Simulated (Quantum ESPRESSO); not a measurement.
# X-ray absorption near the Si K edge of CaSi₂ in polarised light

CaSi₂ (space group R3̄m, No. 166), a = 3.838 Å and c = 15.836 Å. Nearest to the absorbing atom are three Si at 2.41 Å. Quantum ESPRESSO's XSpectra gave the spectrum, with PBEsol and dipole transitions into the empty bands. One of the 9 atoms of the repeated cell carries a core hole, and the excited electron sits in the lowest empty state. Each line is drawn as a Lorentzian of 0.4 eV half width that widens to 1.75 eV at 25 eV.

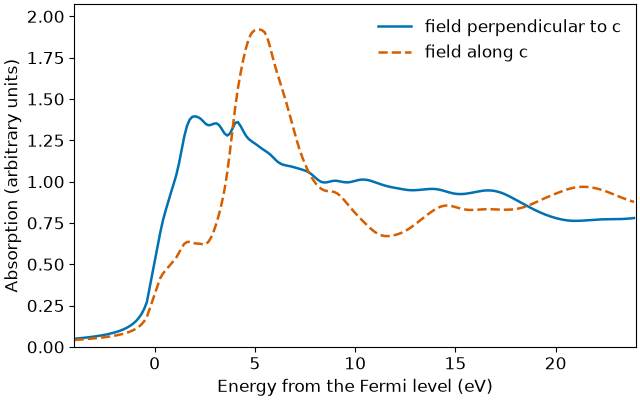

The highest maximum belongs to the field along c, at 5.2 eV; the curve for the field perpendicular to c peaks at 2.0 eV with 73 % of that height. Over the first 5 eV the field perpendicular to c meets 1.4 times the absorption of the field along c. The 1s level is round, so the dependence on direction comes from the empty p states alone. The curves are means over the equivalent atoms of the cell. The holes repeat every 5.7 Å, close enough that they may still act on each other. The cell comes from a calculation, not from diffraction.

What the underlying runs cost (PBEsol, CaSi2, cutoff 47 Ry), all on 4 MPI ranks of AMD EPYC 9R45 (Zen 5), shared host:

| program | run | atoms | k-mesh | core hole | wall time |
| --- | --- | --- | --- | --- | --- |
| Quantum ESPRESSO's pw.x | SCF | 3 | 8×8×8 | – | 12 s |
| Quantum ESPRESSO's pw.x | SCF | 9 | 5×5×5 | XCH | 34 s |
| Quantum ESPRESSO's xspectra.x | absorption spectrum | 9 | 6×6×6 | XCH | 4.2 min |

Each time is that of one step. Some steps read the files of earlier runs, which need not all be listed here.

[This study's Quantum ESPRESSO runs used version 7.5.]
